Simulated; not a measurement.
**TaN: phonon calculation**

System: TaN (P-6m2, 2 atoms in the cell).
Method: DFT PBE, scalar-relativistic, plane waves, PAW, no spin polarisation.

The structure derives from an entry of the Crystallography Open Database. It belongs to a series of runs on one base structure; here: zone-centre phonons at 4 GPa. Figures and captions count atoms from 1; the log counts them from 0 in places.

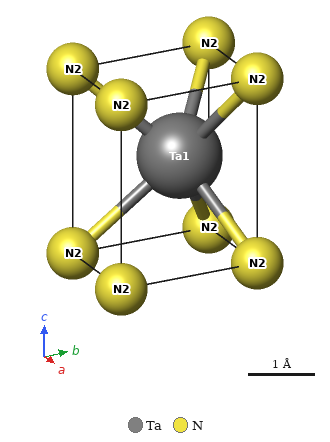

**Figure 1.** The structure as given in the input (ball-and-stick view of the cell of the calculation, seen slightly off an axis; atoms are numbered from 1 in the order of the input). Near neighbours in the crystal (not all of them lie inside the picture): Ta has 6 N at 2.23 Å and 8 Ta at 2.89 to 2.94 Å; N has 6 Ta at 2.23 Å.

**The input**
```yaml
crystal:
  lattice:
    - [2.9383986611, 0.0, 0.0]
    - [-1.4691993306, 2.544727887, 0.0]
    - [0.0, 0.0, 2.887515405]
  atoms:
    - { symbol: Ta, position: [0.3333333333, 0.6666666667, 0.5] }
    - { symbol: "N", position: [0.0, 0.0, 0.0] }
basis:
  ecutwfc: 420
kpoints:
  mp_grid: { grid: [18, 18, 14] }
hamiltonian:
  xc: pbe
scf:
  occupations: { method: fermi_dirac, width: 0.15 }
output:
  eigenvalues: true
phonons:
  method: dfpt
  eigenvectors: true
```

Hardware: 1 thread of Arm Neoverse V1, 24 GiB of memory available, shared host.

Run as:
```bash
dft run input.yaml --threads 1 --pin off --max-ram 3072MiB --backend cpu --events-out ev --progress --plain --runs-dir out
```

**Output**
```
zone centre: on kpoints.mp_grid the ground state, and the responses unless they are solved on pairs of k-points, stand on 728 of the mesh's 4536 k-points, reduced under 4 symmetry operations, with k and −k counted as one. Each operation leaves every solved displacement unchanged or reverses it
Engine: dft, aarch64-unknown-linux-gnu
Pseudopotentials: kind: paw
Pseudopotential: Ta, paw, valence charge 13, recommended cutoff 420 eV (normal), Ta.paw
Pseudopotential: N, paw, valence charge 5, recommended cutoff 420 eV (normal), N.paw
Functional definition: PBE
  parameter kappa = 0.804
  parameter beta = 0.06672455060314922
  exchange = pbe_x(kappa = kappa, mu = beta*pi^2/3)
  correlation = pbe_c(beta = beta)
Crystal: 2 atoms, lattice volume = 21.591 Å³
Basis set: ecut = 420 eV, 405 PW (Γ), exchange–correlation on 40×40×40 points (8 copies of the dense FFT grid, shifted against one another)
Bands: 13, of which v1, the nominal top of the filled ones, is band 9 counted from 1 (8 counted from 0)
Symmetry: 12 space group operations
k-points: 728 of 4536 (irreducible under 4 space group operations, time reversal used)
Non-local potential: Ta, projectors of the file, l = 0: 3, l = 1: 2, l = 2: 2, l = 3: 1
Non-local potential: N, projectors of the file, l = 0: 2, l = 1: 2, l = 2: 1
PAW form: soft (Blöchl's): semilocal exchange-correlation on the pseudo side does not see the compensation charge
PAW one-centre angular grid: Ta, 590 points (default); XC on 64 Gauss nodes
PAW one-centre angular grid: N, 110 points (default); XC on 64 Gauss nodes
Initial density: superposition of atomic densities (neutral atoms: chi_scale 0, normalization atom), corrected by the library's trained network
Initial wavefunctions: pseudopotential atomic-orbital guess
Functional: x = pbe(κ = 0.804, μ = 0.2195149727645171), c = pbe(β = 0.06672455060314922)
SCF iter   1: F=—  HF=-10318.527667 eV  |F-HF|=—  |Δ(HF+E_count)|=         —  Δρ=7.84e-3  dr2=5.86e-3  ethr=1.77e-3  ⟨swp⟩=5.2  Hψ=46477  notcnv=0
preconditioner: auto → none  [metal: Δε(μ)=0.032 eV  Ē_g=11.022 eV  σ=0.150 eV  W_gap=0.05  n_scr=8 (ndim 8)  ℏωp=25.3 eV  f_vac=0.000  D(μ)=0.10/eV (n_scr^D=0)  sad-step TF]
SCF iter   2: F=—  HF=-10318.529212 eV  |F-HF|=—  |Δ(HF+E_count)|=   1.55e-3  Δρ=4.84e-3  dr2=2.90e-3  ethr=3.25e-5  ⟨swp⟩=2.0  Hψ=17435  notcnv=0
SCF iter   3: F=—  HF=-10318.529529 eV  |F-HF|=—  |Δ(HF+E_count)|=   3.17e-4  Δρ=8.13e-4  dr2=5.38e-5  ethr=1.61e-5  ⟨swp⟩=2.4  Hψ=14187  notcnv=0
SCF iter   4: F=—  HF=-10318.529516 eV  |F-HF|=—  |Δ(HF+E_count)|=   1.26e-5  Δρ=1.25e-4  dr2=2.03e-6  ethr=2.99e-7  ⟨swp⟩=2.0  Hψ=15877  notcnv=0
SCF iter   5: F=—  HF=-10318.529516 eV  |F-HF|=—  |Δ(HF+E_count)|=   4.32e-7  Δρ=2.07e-5  dr2=8.95e-8  ethr=1.13e-8  ⟨swp⟩=2.3  Hψ=13398  notcnv=0
SCF iter   6: F=—  HF=-10318.529516 eV  |F-HF|=—  |Δ(HF+E_count)|=   1.24e-9  Δρ=4.80e-6  dr2=2.55e-9  ethr=4.97e-10  ⟨swp⟩=2.4  Hψ=13608  notcnv=0
SCF iter   7: F=—  HF=-10318.529516 eV  |F-HF|=—  |Δ(HF+E_count)|=  8.19e-11  Δρ=5.27e-7  dr2=2.11e-11  ethr=1.42e-11  ⟨swp⟩=2.0  Hψ=15937  notcnv=0
SCF iter   8: F=-10318.529516 eV  HF=-10318.529516 eV  |F-HF|=0.00e0  |Δ(HF+E_count)|=  3.46e-11  Δρ=3.18e-8  dr2=1.15e-13  ethr=1.00e-12  ⟨swp⟩=5.9  Hψ=37482  notcnv=0
SCF 1 converged in 8 iterations: F = -10318.529516 eV  dr2 = 1.15e-13
  greatest PAW one-centre occupation: 0.999 electrons in one spin orbital (limit 2), on the Ta atom at site 0 (counted from 0), in its partial waves of l = 0
DFPT response loops at Γ: preconditioner auto → Kerker (q_TF=auto, 2.647 Å⁻¹) (partly filled bands, converged f_vac=0.000); β = 1.00, the filter's whole step (`scf.mixing.beta` (0.50) is not read by the response loops under this deck's `scf.mixing.preconditioner`; to damp them name `kerker` or `kerker_dos`, under which they read `scf.mixing.beta`, and type it under 1.00, their step now; both keys bind the ground state too); Broyden in place of MSR1
SCF converged after 8 iterations
Free energy (F): -10318.529516 eV
Harris-Foulkes:  -10318.529516 eV  (|F-HF|=0.00e0)
Internal energy: -10318.520302 eV  (E = F + TS)
E sigma→0 (E₀):  -10318.524909 eV
Entropy (-TS):   -0.009214 eV (-4.607 meV/atom)
Fermi energy:    20.238915 eV
--- Per-component energies (eV) ---
  E_band       = -52.674927
  E_kinetic    = 499.685676
  E_local      = -604.261384  (includes V_loc(G=0)·N_el)
  E_nonlocal   = 59.757356
  E_hartree    = 203.709871
  E_xc         = -280.086684
  E_vxc        = -282.552335  (∫ρ·V_xc dr)
  E_paw        = -8524.263667  (= ΣΔE_a)
  E_vpaw       = -132.724185  (= ΣTr[D̂ρ^β])
  E_aug_tail   = 0.000202  (compensation charges beyond the density's cutoff)
  E_ewald      = -1673.061671
  E_smearing   = -0.009214  (= −TS)
  E_closure    = 0.000000  (closes the sum)
  Σ components = -10318.529516   (vs F -10318.529516, Δ=0.00e0)
--- Band table (eV; the first three rows and the last of 728) ---
  k-point 0: bands = ["-48.2451", "-14.5960", "-14.3301", "-14.3301", "2.4562", "15.6507", "15.6507", "16.0055", "17.2574", "22.3974", "23.7632", "23.7632", "24.2080"]
  k-point 1: bands = ["-48.2426", "-14.6447", "-14.3262", "-14.3262", "2.5609", "15.5838", "15.6926", "15.6926", "17.6104", "22.5876", "23.0578", "23.0578", "24.7285"]
  k-point 2: bands = ["-48.2358", "-14.7791", "-14.3153", "-14.3153", "2.8610", "14.7252", "15.8115", "15.8115", "18.3418", "22.1549", "22.1549", "23.0892", "25.0735"]
  k-point 727: bands = ["-48.1214", "-15.2468", "-15.0285", "-14.6466", "4.4941", "12.6657", "13.3663", "16.0333", "19.1495", "24.2693", "25.2023", "26.2100", "27.3050"]
--- Phonons (Γ-DFPT): 4 representative perturbations + reference, on 728 of 4536 k-points (Σ response iterations 12) ---
  k mesh reduced under 4 symmetry operations, with k and −k counted as one. Each operation leaves every solved displacement unchanged or reverses it
  ASR residual: 1.096e-4 → 0.000e0 eV/Å²; symmetrization residual: 1.160e-6 eV/Å²
  ASR residual per site (eV/Å²): 1.10e-4 2.74e-5
  Γ frequencies (cm⁻¹): 0.00 0.00 0.00 520.76 520.76 544.50
  non-analytic LO–TO correction: not included (Born effective charges unavailable; polar crystals: no LO–TO splitting at Γ)
```

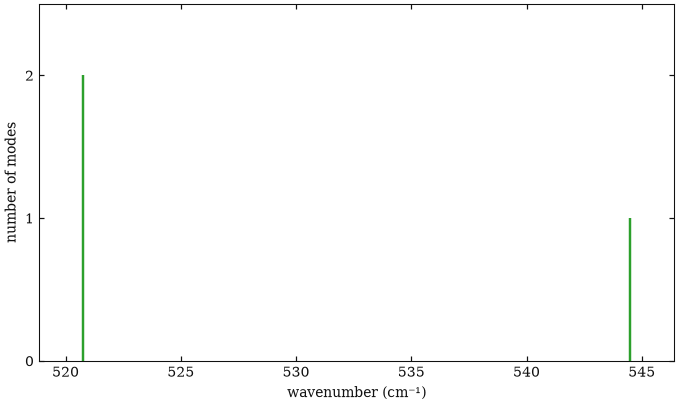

**Figure 2.** Optical phonons at the zone centre (no LO–TO term); neighbouring modes closer than 3 cm⁻¹ are counted in one stick. 3 modes from 521 to 544 cm⁻¹, none imaginary.

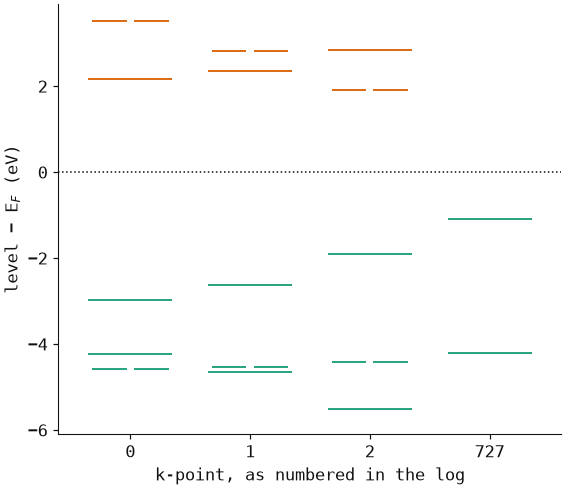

**Figure 3.** Kohn–Sham levels near the Fermi level (dotted) at the few k-points that the log prints; levels within 0.02 eV of each other stand side by side. The system is metallic on the full mesh.

**Key numbers**

- outcome: converged
- space group (tolerance 0.01 Å): P-6m2 (187)
- electrons treated: 18
- free energy: −10318.5295 eV
- Fermi energy: 20.239 eV
- gap on the k-point mesh: none (metallic)
- wall time: 80 s
- peak memory: 0.85 GiB

Results for this metal are sensitive to the k-point mesh. Spin–orbit coupling is left out, which matters for Ta.
